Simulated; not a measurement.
# SiH4+ (doublet): B3LYP, r2SCAN0, wB97M-V over a scan of the scale of all distances, 6-31G

Aim: run SiH4+ (doublet) with these functionals over a scan of the scale of all distances, and hold them against the top wave-function level at the same points.

The runs use an electronic-structure code, Gaussian basis; 6-31G, all electrons in the functionals.

Plan: B3LYP, r2SCAN0, wB97M-V, at 0.876; 1.000; 1.100; 1.296; 1.470; 1.752; 1.990; 2.432.

18 further runs of the same task are left out: 15 that didn't finish, 3 set aside as unsound or not needed.

## Step 1: What is computed

The geometry derives from a PBE0/def2-TZVP stationary point (not a proven minimum). All distances are scaled together.

5 atoms, charge 1, spin multiplicity 2.

Atoms are counted from 1 here; the program's logs count them from 0.

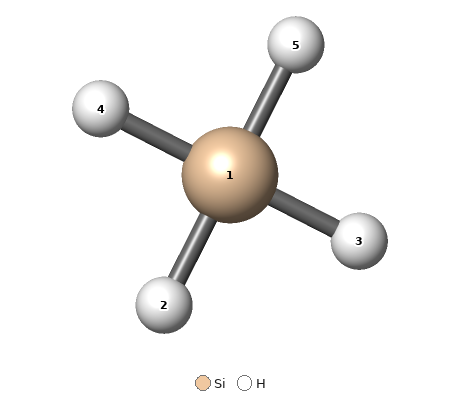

The geometry (silicon light orange, hydrogen white); atoms are numbered from 1 in the order of the file.

No dispersion term is added; wB97M-V holds VV10 nonlocal correlation. B3LYP takes the VWN-RPA correlation.

The geometry shown and the zero of energy belong to the point 1.000. The yardstick, FCI, and other wave-function levels (R restricted, U unrestricted, valence and pair active spaces) come from earlier runs.

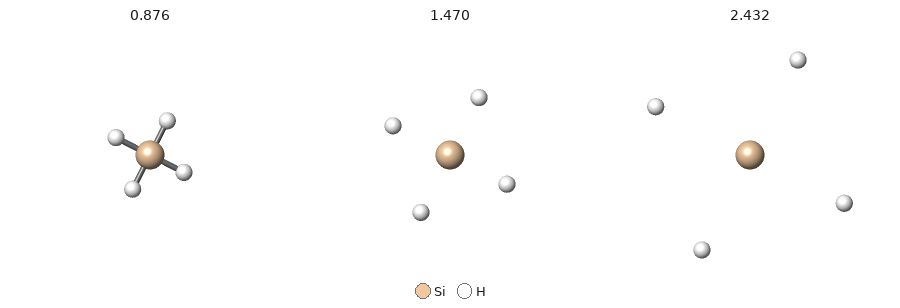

Three points of the scan; sticks are drawn by distance.

## Step 2: B3LYP, 0.876

Contents of in.yaml:

```yaml
crystal:
  periodic: [false, false, false]
  atoms:
    - {symbol: Si, position_ang: [0.000000, 0.000000, 0.000000]}
    - {symbol: H, position_ang: [-0.009781, 0.955593, 0.949391]}
    - {symbol: H, position_ang: [-0.014754, -0.949435, 0.955485]}
    - {symbol: H, position_ang: [0.014754, 0.949435, -0.955485]}
    - {symbol: H, position_ang: [0.009781, -0.955593, -0.949391]}
basis:
  gaussian: {orbitals: 6-31G}
total_charge: 1
magnetization: {spin_polarized: true, initial_magnetization: 1}
hamiltonian: {xc: {name: B3LYP}}
```

Command:

```
$ dft run in.yaml --threads 1 --pin off --events-out ev --progress --plain --max-ram 2393MiB
```

What it wrote, shortened:

```text
Functional definition: B3LYP
  name "B3LYP"
  cite "Stephens, Devlin, Chabalowski & Frisch, J. Phys. Chem. 98, 11623 (1994) doi:10.1021/j100096a001"
  cite "Becke, Phys. Rev. A 38, 3098 (1988) doi:10.1103/PhysRevA.38.3098"
  cite "Lee, Yang & Parr, Phys. Rev. B 37, 785 (1988) doi:10.1103/PhysRevB.37.785"
  cite "Vosko, Wilk & Nusair, Can. J. Phys. 58, 1200 (1980) doi:10.1139/p80-159"
[...]
268 factors; integrals over basis functions are off by at most 1.5e-4 eV
[...]
mean field -7927.26286019 eV, -291.3215368202 hartree, gradient 5.2e-5 eV, S^2 0.758002; 1 other end points of the search recorded, 0 dependent functions left out
reference -7927.26304335 eV, -291.3215435511 hartree; 9, 8 occupied and 12, 13 virtual orbitals, 268 factors
Total energy: -7927.26304335 eV, -291.3215435511 hartree
```

Run time: 1.6 s. Hardware: 1 thread of AMD EPYC 9R45, shared host.

From the report: ⟨S²⟩ of the determinant 0.758 (pure doublet: 0.75).

## Step 3: B3LYP, 1.000

Contents of in.yaml:

```yaml
crystal:
  periodic: [false, false, false]
  atoms:
    - {symbol: Si, position_ang: [0.000000, 0.000000, 0.000000]}
    - {symbol: H, position_ang: [-0.011166, 1.090859, 1.083779]}
    - {symbol: H, position_ang: [-0.016843, -1.083830, 1.090736]}
    - {symbol: H, position_ang: [0.016843, 1.083830, -1.090736]}
    - {symbol: H, position_ang: [0.011166, -1.090859, -1.083779]}
basis:
  gaussian: {orbitals: 6-31G}
total_charge: 1
magnetization: {spin_polarized: true, initial_magnetization: 1}
hamiltonian: {xc: {name: B3LYP}}
```

The command is unchanged.

What it wrote, shortened:

```text
Functional definition: B3LYP
  name "B3LYP"
  cite "Stephens, Devlin, Chabalowski & Frisch, J. Phys. Chem. 98, 11623 (1994) doi:10.1021/j100096a001"
  cite "Becke, Phys. Rev. A 38, 3098 (1988) doi:10.1103/PhysRevA.38.3098"
  cite "Lee, Yang & Parr, Phys. Rev. B 37, 785 (1988) doi:10.1103/PhysRevB.37.785"
  cite "Vosko, Wilk & Nusair, Can. J. Phys. 58, 1200 (1980) doi:10.1139/p80-159"
[...]
268 factors; integrals over basis functions are off by at most 2.0e-4 eV
[...]
mean field -7929.01027617 eV, -291.3857531731 hartree, gradient 6.0e-5 eV, S^2 0.763376; 0 other end points of the search recorded, 0 dependent functions left out
reference -7929.01047011 eV, -291.3857603002 hartree; 9, 8 occupied and 12, 13 virtual orbitals, 268 factors
Total energy: -7929.01047011 eV, -291.3857603002 hartree
```

Run time: 0.3 s. Hardware: 1 thread of AMD EPYC 9R45, shared host.

From the report: ⟨S²⟩ of the determinant 0.763 (pure doublet: 0.75).

## Step 4: B3LYP, 1.100

Contents of in.yaml:

```yaml
crystal:
  periodic: [false, false, false]
  atoms:
    - {symbol: Si, position_ang: [0.000000, 0.000000, 0.000000]}
    - {symbol: H, position_ang: [-0.012283, 1.199945, 1.192157]}
    - {symbol: H, position_ang: [-0.018527, -1.192212, 1.199810]}
    - {symbol: H, position_ang: [0.018527, 1.192212, -1.199810]}
    - {symbol: H, position_ang: [0.012283, -1.199945, -1.192157]}
basis:
  gaussian: {orbitals: 6-31G}
total_charge: 1
magnetization: {spin_polarized: true, initial_magnetization: 1}
hamiltonian: {xc: {name: B3LYP}}
```

The command is unchanged.

What it wrote, shortened:

```text
Functional definition: B3LYP
  name "B3LYP"
  cite "Stephens, Devlin, Chabalowski & Frisch, J. Phys. Chem. 98, 11623 (1994) doi:10.1021/j100096a001"
  cite "Becke, Phys. Rev. A 38, 3098 (1988) doi:10.1103/PhysRevA.38.3098"
  cite "Lee, Yang & Parr, Phys. Rev. B 37, 785 (1988) doi:10.1103/PhysRevB.37.785"
  cite "Vosko, Wilk & Nusair, Can. J. Phys. 58, 1200 (1980) doi:10.1139/p80-159"
[...]
268 factors; integrals over basis functions are off by at most 2.1e-4 eV
[...]
mean field -7928.66739988 eV, -291.3731527019 hartree, gradient 6.4e-5 eV, S^2 0.770644; 0 other end points of the search recorded, 0 dependent functions left out
reference -7928.66759964 eV, -291.3731600427 hartree; 9, 8 occupied and 12, 13 virtual orbitals, 268 factors
Total energy: -7928.66759964 eV, -291.3731600427 hartree
```

Wall time 0.33 s (1 thread of AMD EPYC 9R45, shared host).

From the report: ⟨S²⟩ of the determinant 0.771 (pure doublet: 0.75).

From 1.000: +0.343 eV.

## Step 5: B3LYP, 1.296

Contents of in.yaml:

```yaml
crystal:
  periodic: [false, false, false]
  atoms:
    - {symbol: Si, position_ang: [0.000000, 0.000000, 0.000000]}
    - {symbol: H, position_ang: [-0.014471, 1.413753, 1.404578]}
    - {symbol: H, position_ang: [-0.021829, -1.404643, 1.413594]}
    - {symbol: H, position_ang: [0.021829, 1.404643, -1.413594]}
    - {symbol: H, position_ang: [0.014471, -1.413753, -1.404578]}
basis:
  gaussian: {orbitals: 6-31G}
total_charge: 1
magnetization: {spin_polarized: true, initial_magnetization: 1}
hamiltonian: {xc: {name: B3LYP}}
```

The command is unchanged.

What it wrote, shortened:

```text
Functional definition: B3LYP
  name "B3LYP"
  cite "Stephens, Devlin, Chabalowski & Frisch, J. Phys. Chem. 98, 11623 (1994) doi:10.1021/j100096a001"
  cite "Becke, Phys. Rev. A 38, 3098 (1988) doi:10.1103/PhysRevA.38.3098"
  cite "Lee, Yang & Parr, Phys. Rev. B 37, 785 (1988) doi:10.1103/PhysRevB.37.785"
  cite "Vosko, Wilk & Nusair, Can. J. Phys. 58, 1200 (1980) doi:10.1139/p80-159"
[...]
268 factors; integrals over basis functions are off by at most 2.1e-4 eV
[...]
mean field -7926.34092271 eV, -291.2876562427 hartree, gradient 2.5e-6 eV, S^2 0.799048; 0 other end points of the search recorded, 0 dependent functions left out
reference -7926.34114008 eV, -291.2876642309 hartree; 9, 8 occupied and 12, 13 virtual orbitals, 268 factors
Total energy: -7926.34114008 eV, -291.2876642309 hartree
```

Run time: 0.33 s. Hardware: 1 thread of AMD EPYC 9R45, shared host.

From the report: ⟨S²⟩ of the determinant 0.799 (pure doublet: 0.75).

From 1.000: +2.669 eV.

## Step 6: B3LYP, 1.470

Contents of in.yaml:

```yaml
crystal:
  periodic: [false, false, false]
  atoms:
    - {symbol: Si, position_ang: [0.000000, 0.000000, 0.000000]}
    - {symbol: H, position_ang: [-0.016414, 1.603563, 1.593155]}
    - {symbol: H, position_ang: [-0.024759, -1.593229, 1.603382]}
    - {symbol: H, position_ang: [0.024759, 1.593229, -1.603382]}
    - {symbol: H, position_ang: [0.016414, -1.603563, -1.593155]}
basis:
  gaussian: {orbitals: 6-31G}
total_charge: 1
magnetization: {spin_polarized: true, initial_magnetization: 1}
hamiltonian: {xc: {name: B3LYP}}
```

The command is unchanged.

What it wrote, shortened:

```text
Functional definition: B3LYP
  name "B3LYP"
  cite "Stephens, Devlin, Chabalowski & Frisch, J. Phys. Chem. 98, 11623 (1994) doi:10.1021/j100096a001"
  cite "Becke, Phys. Rev. A 38, 3098 (1988) doi:10.1103/PhysRevA.38.3098"
  cite "Lee, Yang & Parr, Phys. Rev. B 37, 785 (1988) doi:10.1103/PhysRevB.37.785"
  cite "Vosko, Wilk & Nusair, Can. J. Phys. 58, 1200 (1980) doi:10.1139/p80-159"
[...]
268 factors; integrals over basis functions are off by at most 1.7e-4 eV
[...]
mean field -7924.01063079 eV, -291.2020195943 hartree, gradient 2.5e-5 eV, S^2 0.856695; 1 other end points of the search recorded, 0 dependent functions left out
reference -7924.01085894 eV, -291.2020279787 hartree; 9, 8 occupied and 12, 13 virtual orbitals, 268 factors
Total energy: -7924.01085894 eV, -291.2020279787 hartree
```

Wall time 0.42 s (1 thread of AMD EPYC 9R45, shared host).

From the report: ⟨S²⟩ of the determinant 0.857 (pure doublet: 0.75).

From 1.000: +5.000 eV.

## Step 7: B3LYP, 1.752

Contents of in.yaml:

```yaml
crystal:
  periodic: [false, false, false]
  atoms:
    - {symbol: Si, position_ang: [0.000000, 0.000000, 0.000000]}
    - {symbol: H, position_ang: [-0.019563, 1.911185, 1.898781]}
    - {symbol: H, position_ang: [-0.029509, -1.898869, 1.910970]}
    - {symbol: H, position_ang: [0.029509, 1.898869, -1.910970]}
    - {symbol: H, position_ang: [0.019563, -1.911185, -1.898781]}
basis:
  gaussian: {orbitals: 6-31G}
total_charge: 1
magnetization: {spin_polarized: true, initial_magnetization: 1}
hamiltonian: {xc: {name: B3LYP}}
```

Same command.

What it wrote, shortened:

```text
Functional definition: B3LYP
  name "B3LYP"
  cite "Stephens, Devlin, Chabalowski & Frisch, J. Phys. Chem. 98, 11623 (1994) doi:10.1021/j100096a001"
  cite "Becke, Phys. Rev. A 38, 3098 (1988) doi:10.1103/PhysRevA.38.3098"
  cite "Lee, Yang & Parr, Phys. Rev. B 37, 785 (1988) doi:10.1103/PhysRevB.37.785"
  cite "Vosko, Wilk & Nusair, Can. J. Phys. 58, 1200 (1980) doi:10.1139/p80-159"
[...]
268 factors; integrals over basis functions are off by at most 1.3e-4 eV
[...]
mean field -7922.08367935 eV, -291.1312054350 hartree, gradient 1.5e-5 eV, S^2 2.030177; 13 other end points of the search recorded, 0 dependent functions left out
reference -7922.08393797 eV, -291.1312149389 hartree; 9, 8 occupied and 12, 13 virtual orbitals, 268 factors
Total energy: -7922.08393797 eV, -291.1312149389 hartree
```

Run time: 2.7 s. Hardware: 1 thread of AMD EPYC 9R45, shared host.

From the report: ⟨S²⟩ of the determinant 2.030 (pure doublet: 0.75). The determinant is far from a pure spin state, so its energy mixes those of several spin states (harmless only where they are near-degenerate, as at dissociation).

From 1.000: +6.927 eV.

## Step 8: B3LYP, 1.990

Contents of in.yaml:

```yaml
crystal:
  periodic: [false, false, false]
  atoms:
    - {symbol: Si, position_ang: [0.000000, 0.000000, 0.000000]}
    - {symbol: H, position_ang: [-0.022220, 2.170810, 2.156721]}
    - {symbol: H, position_ang: [-0.033518, -2.156821, 2.170565]}
    - {symbol: H, position_ang: [0.033518, 2.156821, -2.170565]}
    - {symbol: H, position_ang: [0.022220, -2.170810, -2.156721]}
basis:
  gaussian: {orbitals: 6-31G}
total_charge: 1
magnetization: {spin_polarized: true, initial_magnetization: 1}
hamiltonian: {xc: {name: B3LYP}}
```

Launched as before.

What it wrote, shortened:

```text
Functional definition: B3LYP
  name "B3LYP"
  cite "Stephens, Devlin, Chabalowski & Frisch, J. Phys. Chem. 98, 11623 (1994) doi:10.1021/j100096a001"
  cite "Becke, Phys. Rev. A 38, 3098 (1988) doi:10.1103/PhysRevA.38.3098"
  cite "Lee, Yang & Parr, Phys. Rev. B 37, 785 (1988) doi:10.1103/PhysRevB.37.785"
  cite "Vosko, Wilk & Nusair, Can. J. Phys. 58, 1200 (1980) doi:10.1139/p80-159"
[...]
268 factors; integrals over basis functions are off by at most 2.3e-4 eV
[...]
mean field -7921.35920697 eV, -291.1045815660 hartree, gradient 4.0e-6 eV, S^2 2.382908; 14 other end points of the search recorded, 0 dependent functions left out
reference -7921.35950393 eV, -291.1045924791 hartree; 9, 8 occupied and 12, 13 virtual orbitals, 268 factors
Total energy: -7921.35950393 eV, -291.1045924791 hartree
```

It took 2.3 s on 1 thread of AMD EPYC 9R45, shared host.

From the report: ⟨S²⟩ of the determinant 2.383 (pure doublet: 0.75). The determinant is far from a pure spin state, so its energy mixes those of several spin states (harmless only where they are near-degenerate, as at dissociation).

From 1.000: +7.651 eV.

## Step 9: B3LYP, 2.432

Contents of in.yaml:

```yaml
crystal:
  periodic: [false, false, false]
  atoms:
    - {symbol: Si, position_ang: [0.000000, 0.000000, 0.000000]}
    - {symbol: H, position_ang: [-0.027156, 2.652969, 2.635751]}
    - {symbol: H, position_ang: [-0.040962, -2.635873, 2.652670]}
    - {symbol: H, position_ang: [0.040962, 2.635873, -2.652670]}
    - {symbol: H, position_ang: [0.027156, -2.652969, -2.635751]}
basis:
  gaussian: {orbitals: 6-31G}
total_charge: 1
magnetization: {spin_polarized: true, initial_magnetization: 1}
hamiltonian: {xc: {name: B3LYP}}
```

Launched as before.

What it wrote, shortened:

```text
Functional definition: B3LYP
  name "B3LYP"
  cite "Stephens, Devlin, Chabalowski & Frisch, J. Phys. Chem. 98, 11623 (1994) doi:10.1021/j100096a001"
  cite "Becke, Phys. Rev. A 38, 3098 (1988) doi:10.1103/PhysRevA.38.3098"
  cite "Lee, Yang & Parr, Phys. Rev. B 37, 785 (1988) doi:10.1103/PhysRevB.37.785"
  cite "Vosko, Wilk & Nusair, Can. J. Phys. 58, 1200 (1980) doi:10.1139/p80-159"
[...]
272 factors; integrals over basis functions are off by at most 1.8e-4 eV
[...]
mean field -7920.77820191 eV, -291.0832300239 hartree, gradient 6.0e-6 eV, S^2 2.743336; 22 other end points of the search recorded, 0 dependent functions left out
reference -7920.77858417 eV, -291.0832440717 hartree; 9, 8 occupied and 12, 13 virtual orbitals, 272 factors
Total energy: -7920.77858417 eV, -291.0832440717 hartree
```

Wall time 7.5 s (1 thread of AMD EPYC 9R45, shared host).

From the report: ⟨S²⟩ of the determinant 2.743 (pure doublet: 0.75). The determinant is far from a pure spin state, so its energy mixes those of several spin states (harmless only where they are near-degenerate, as at dissociation).

From 1.000: +8.232 eV.

## Step 10: r2SCAN0, 0.876

Contents of in.yaml:

```yaml
crystal:
  periodic: [false, false, false]
  atoms:
    - {symbol: Si, position_ang: [0.000000, 0.000000, 0.000000]}
    - {symbol: H, position_ang: [-0.009781, 0.955593, 0.949391]}
    - {symbol: H, position_ang: [-0.014754, -0.949435, 0.955485]}
    - {symbol: H, position_ang: [0.014754, 0.949435, -0.955485]}
    - {symbol: H, position_ang: [0.009781, -0.955593, -0.949391]}
basis:
  gaussian: {orbitals: 6-31G}
total_charge: 1
magnetization: {spin_polarized: true, initial_magnetization: 1}
hamiltonian: {xc: {name: r2SCAN0}}
```

Launched as before.

What it wrote, shortened:

```text
Functional definition: r2SCAN0
  name "r2SCAN0"
  cite "Bursch, Neugebauer, Ehlert & Grimme, J. Chem. Phys. 156, 134105 (2022) doi:10.1063/5.0086040"
  cite "Furness, Kaplan, Ning, Perdew & Sun, J. Phys. Chem. Lett. 11, 8208 (2020) doi:10.1021/acs.jpclett.0c02405"
  cite "Furness, Kaplan, Ning, Perdew & Sun, J. Phys. Chem. Lett. 11, 9248 (2020) doi:10.1021/acs.jpclett.0c03077"
  parent r2scan
[...]
268 factors; integrals over basis functions are off by at most 1.5e-4 eV
[...]
mean field -7925.52342510 eV, -291.2576137599 hartree, gradient 5.4e-6 eV, S^2 0.764491; 0 other end points of the search recorded, 0 dependent functions left out
reference -7925.52343170 eV, -291.2576140021 hartree; 9, 8 occupied and 12, 13 virtual orbitals, 268 factors
Total energy: -7925.52343170 eV, -291.2576140021 hartree
```

Run time: 0.57 s. Hardware: 1 thread of AMD EPYC 9R45, shared host.

From the report: ⟨S²⟩ of the determinant 0.764 (pure doublet: 0.75).

## Step 11: r2SCAN0, 1.000

Contents of in.yaml:

```yaml
crystal:
  periodic: [false, false, false]
  atoms:
    - {symbol: Si, position_ang: [0.000000, 0.000000, 0.000000]}
    - {symbol: H, position_ang: [-0.011166, 1.090859, 1.083779]}
    - {symbol: H, position_ang: [-0.016843, -1.083830, 1.090736]}
    - {symbol: H, position_ang: [0.016843, 1.083830, -1.090736]}
    - {symbol: H, position_ang: [0.011166, -1.090859, -1.083779]}
basis:
  gaussian: {orbitals: 6-31G}
total_charge: 1
magnetization: {spin_polarized: true, initial_magnetization: 1}
hamiltonian: {xc: {name: r2SCAN0}}
```

Same command.

What it wrote, shortened:

```text
Functional definition: r2SCAN0
  name "r2SCAN0"
  cite "Bursch, Neugebauer, Ehlert & Grimme, J. Chem. Phys. 156, 134105 (2022) doi:10.1063/5.0086040"
  cite "Furness, Kaplan, Ning, Perdew & Sun, J. Phys. Chem. Lett. 11, 8208 (2020) doi:10.1021/acs.jpclett.0c02405"
  cite "Furness, Kaplan, Ning, Perdew & Sun, J. Phys. Chem. Lett. 11, 9248 (2020) doi:10.1021/acs.jpclett.0c03077"
  parent r2scan
[...]
268 factors; integrals over basis functions are off by at most 2.0e-4 eV
[...]
mean field -7927.21139891 eV, -291.3196456529 hartree, gradient 1.4e-5 eV, S^2 0.774539; 0 other end points of the search recorded, 0 dependent functions left out
reference -7927.21140584 eV, -291.3196459076 hartree; 9, 8 occupied and 12, 13 virtual orbitals, 268 factors
Total energy: -7927.21140584 eV, -291.3196459076 hartree
```

It took 0.57 s on 1 thread of AMD EPYC 9R45, shared host.

From the report: ⟨S²⟩ of the determinant 0.775 (pure doublet: 0.75).

## Step 12: r2SCAN0, 1.100

Contents of in.yaml:

```yaml
crystal:
  periodic: [false, false, false]
  atoms:
    - {symbol: Si, position_ang: [0.000000, 0.000000, 0.000000]}
    - {symbol: H, position_ang: [-0.012283, 1.199945, 1.192157]}
    - {symbol: H, position_ang: [-0.018527, -1.192212, 1.199810]}
    - {symbol: H, position_ang: [0.018527, 1.192212, -1.199810]}
    - {symbol: H, position_ang: [0.012283, -1.199945, -1.192157]}
basis:
  gaussian: {orbitals: 6-31G}
total_charge: 1
magnetization: {spin_polarized: true, initial_magnetization: 1}
hamiltonian: {xc: {name: r2SCAN0}}
```

Same command.

What it wrote, shortened:

```text
Functional definition: r2SCAN0
  name "r2SCAN0"
  cite "Bursch, Neugebauer, Ehlert & Grimme, J. Chem. Phys. 156, 134105 (2022) doi:10.1063/5.0086040"
  cite "Furness, Kaplan, Ning, Perdew & Sun, J. Phys. Chem. Lett. 11, 8208 (2020) doi:10.1021/acs.jpclett.0c02405"
  cite "Furness, Kaplan, Ning, Perdew & Sun, J. Phys. Chem. Lett. 11, 9248 (2020) doi:10.1021/acs.jpclett.0c03077"
  parent r2scan
[...]
268 factors; integrals over basis functions are off by at most 2.1e-4 eV
[...]
mean field -7926.79512275 eV, -291.3043477862 hartree, gradient 2.0e-5 eV, S^2 0.788652; 0 other end points of the search recorded, 0 dependent functions left out
reference -7926.79513016 eV, -291.3043480586 hartree; 9, 8 occupied and 12, 13 virtual orbitals, 268 factors
Total energy: -7926.79513016 eV, -291.3043480586 hartree
```

It took 0.57 s on 1 thread of AMD EPYC 9R45, shared host.

From the report: ⟨S²⟩ of the determinant 0.789 (pure doublet: 0.75).

From 1.000: +0.416 eV.

## Step 13: r2SCAN0, 1.296

Contents of in.yaml:

```yaml
crystal:
  periodic: [false, false, false]
  atoms:
    - {symbol: Si, position_ang: [0.000000, 0.000000, 0.000000]}
    - {symbol: H, position_ang: [-0.014471, 1.413753, 1.404578]}
    - {symbol: H, position_ang: [-0.021829, -1.404643, 1.413594]}
    - {symbol: H, position_ang: [0.021829, 1.404643, -1.413594]}
    - {symbol: H, position_ang: [0.014471, -1.413753, -1.404578]}
basis:
  gaussian: {orbitals: 6-31G}
total_charge: 1
magnetization: {spin_polarized: true, initial_magnetization: 1}
hamiltonian: {xc: {name: r2SCAN0}}
```

The command is unchanged.

What it wrote, shortened:

```text
Functional definition: r2SCAN0
  name "r2SCAN0"
  cite "Bursch, Neugebauer, Ehlert & Grimme, J. Chem. Phys. 156, 134105 (2022) doi:10.1063/5.0086040"
  cite "Furness, Kaplan, Ning, Perdew & Sun, J. Phys. Chem. Lett. 11, 8208 (2020) doi:10.1021/acs.jpclett.0c02405"
  cite "Furness, Kaplan, Ning, Perdew & Sun, J. Phys. Chem. Lett. 11, 9248 (2020) doi:10.1021/acs.jpclett.0c03077"
  parent r2scan
[...]
268 factors; integrals over basis functions are off by at most 2.1e-4 eV
[...]
mean field -7924.31233463 eV, -291.2131070059 hartree, gradient 1.2e-5 eV, S^2 0.849598; 1 other end points of the search recorded, 0 dependent functions left out
reference -7924.31234257 eV, -291.2131072978 hartree; 9, 8 occupied and 12, 13 virtual orbitals, 268 factors
Total energy: -7924.31234257 eV, -291.2131072978 hartree
```

Wall time 2.4 s (1 thread of AMD EPYC 9R45, shared host).

From the report: ⟨S²⟩ of the determinant 0.850 (pure doublet: 0.75).

From 1.000: +2.899 eV.

## Step 14: r2SCAN0, 1.470

Contents of in.yaml:

```yaml
crystal:
  periodic: [false, false, false]
  atoms:
    - {symbol: Si, position_ang: [0.000000, 0.000000, 0.000000]}
    - {symbol: H, position_ang: [-0.016414, 1.603563, 1.593155]}
    - {symbol: H, position_ang: [-0.024759, -1.593229, 1.603382]}
    - {symbol: H, position_ang: [0.024759, 1.593229, -1.603382]}
    - {symbol: H, position_ang: [0.016414, -1.603563, -1.593155]}
basis:
  gaussian: {orbitals: 6-31G}
total_charge: 1
magnetization: {spin_polarized: true, initial_magnetization: 1}
hamiltonian: {xc: {name: r2SCAN0}}
```

Launched as before.

What it wrote, shortened:

```text
Functional definition: r2SCAN0
  name "r2SCAN0"
  cite "Bursch, Neugebauer, Ehlert & Grimme, J. Chem. Phys. 156, 134105 (2022) doi:10.1063/5.0086040"
  cite "Furness, Kaplan, Ning, Perdew & Sun, J. Phys. Chem. Lett. 11, 8208 (2020) doi:10.1021/acs.jpclett.0c02405"
  cite "Furness, Kaplan, Ning, Perdew & Sun, J. Phys. Chem. Lett. 11, 9248 (2020) doi:10.1021/acs.jpclett.0c03077"
  parent r2scan
[...]
268 factors; integrals over basis functions are off by at most 1.7e-4 eV
[...]
mean field -7921.99214199 eV, -291.1278414991 hartree, gradient 4.5e-6 eV, S^2 1.518491; 8 other end points of the search recorded, 0 dependent functions left out
reference -7921.99215010 eV, -291.1278417971 hartree; 9, 8 occupied and 12, 13 virtual orbitals, 268 factors
Total energy: -7921.99215010 eV, -291.1278417971 hartree
```

Run time: 1.6 s. Hardware: 1 thread of AMD EPYC 9R45, shared host.

From the report: ⟨S²⟩ of the determinant 1.518 (pure doublet: 0.75). The determinant is far from a pure spin state, so its energy mixes those of several spin states (harmless only where they are near-degenerate, as at dissociation).

From 1.000: +5.219 eV.

(Continued in part 2 of 3.)
